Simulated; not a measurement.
# YCrO₄: exchange against distance

YCrO₄ in the tetragonal space group I4₁/amd; a = 7.112 Å and c = 6.251 Å. The couplings belong to the ferromagnetic state, computed with PBE+U (a plane-wave cutoff of 420 eV and 6 × 6 × 6 k-points), with U = 3.5 eV on Cr d; the moments are 0.79 μB on Cr, counted near the atoms alone. They come from small turns of the moments, whose directions were held while everything else could respond. Energies follow E = −Σ J(ij) e(i)·e(j) over all i ≠ j (each pair enters twice) with unit vectors e; J > 0 favours parallel moments.

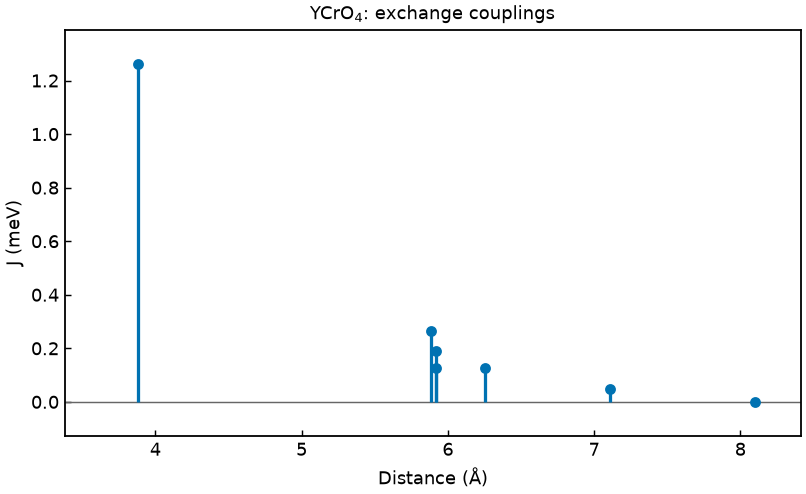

Pairs Cr–Cr at 3.88 Å (4 neighbours) have the strongest coupling: 1.26 meV, which favours parallel moments. The next strongest, 0.27 meV at 5.88 Å, also favours parallel moments. No pair farther apart than 6.25 Å has more than a tenth of the largest coupling (pairs were taken out to 11.9 Å). As a check, the couplings were set against total energies of other collinear orders: the costliest of the four lies 11.6 meV a magnetic atom above this state in self-consistent runs, and 12.2 meV by the couplings. The measured Curie temperature is about 9 K (arXiv:1408.2396).

The larger couplings, nearest first:

| pair | distance (Å) | neighbours | J (meV) |
| --- | --- | --- | --- |
| Cr–Cr | 3.88 | 4 | 1.26 |
| Cr–Cr | 5.88 | 4 | 0.27 |
| Cr–Cr | 5.92 | 8 | 0.13 to 0.19 |
| Cr–Cr | 6.25 | 2 | 0.13 |

What the underlying runs cost (PBE+U, spin-polarised, YCrO4, cutoff 420 eV), all on 4 threads of Arm Neoverse V1, shared host:

| run | atoms | k-mesh | runs | wall time |
| --- | --- | --- | --- | --- |
| SCF | 12 | 6×6×6 | 1 | 69 s |
| SCF | 24 | 6×3×6 | 2 | 1.7 min each |
| SCF | 24 | 3×6×6 | 1 | 97 s |
| SCF, exchange couplings and bands, from a saved state | 12 | 6×6×6 | 1 | 11 min |

Each time is that of one step. Some steps read the files of earlier runs, which need not all be listed here.
